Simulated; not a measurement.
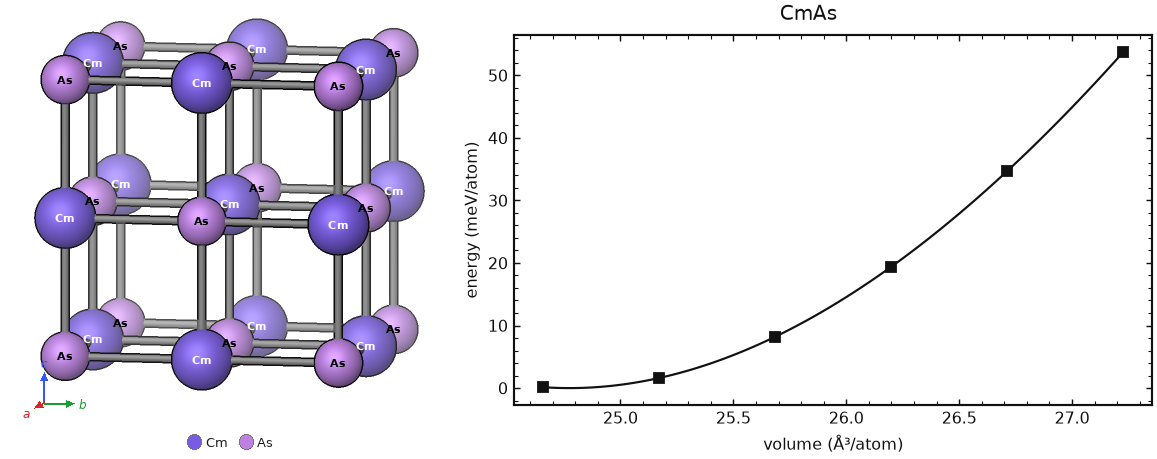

The picture above shows the energy against volume for CmAs, space group Fm-3m (No. 225). The conventional cell is drawn beside the plot.

Structure:
```
Cm As
1.0
     0.00000    2.95050    2.95050
     2.95050    0.00000    2.95050
     2.95050    2.95050    0.00000
Cm As
1 1
Direct
  0.50000 0.50000 0.50000
  0.00000 0.00000 0.00000
```

How it was computed, with an electronic-structure code: all-electron LAPW DFT, collinear spins; energies at scaled volumes of the given cell, shape and fractions fixed, counted from the fit's minimum, third-order Birch-Murnaghan fit. Level: LDA, collinear spin, no spin-orbit coupling. Hubbard U: Cm f 7 eV.

| setting | value |
| --- | --- |
| k mesh | 8×8×8 |
| occupations | tetrahedron |
| potentials | all electron LAPW, scalar relativistic |
| program settings | basis error eV/atom 0.001 |

From this curve and the settings, what does the calculation give for the pressure and cell moment at the same points?

The pressure falls from 0.47 GPa at volume 24.66 Å³/atom to −6.39 GPa at 27.23 Å³/atom, and changes sign near 24.80 Å³/atom. The cell moment stays at about 7.00 μB.

```csv
volume (Å³/atom),pressure (GPa),cell moment (μB)
24.66,0.47,6.99
25.17,-1.19,6.99
25.69,-2.71,6.99
26.20,-4.06,7.00
26.71,-5.28,7.00
27.23,-6.39,7.00
```

Limits of the calculation: a known weakness of the program can leave such a cell on a higher state; spin-orbit coupling left out, heavy elements; the program warns: filled band counts differ across k points; the program warns: tetrahedron derivatives may miss energy slope.

Time and hardware: the LDA+U equation of state behind this (2 atoms in its input) took 1.8 min of wall time on 2 threads of Arm Neoverse V1. The host was shared with other jobs. The program was a development build.
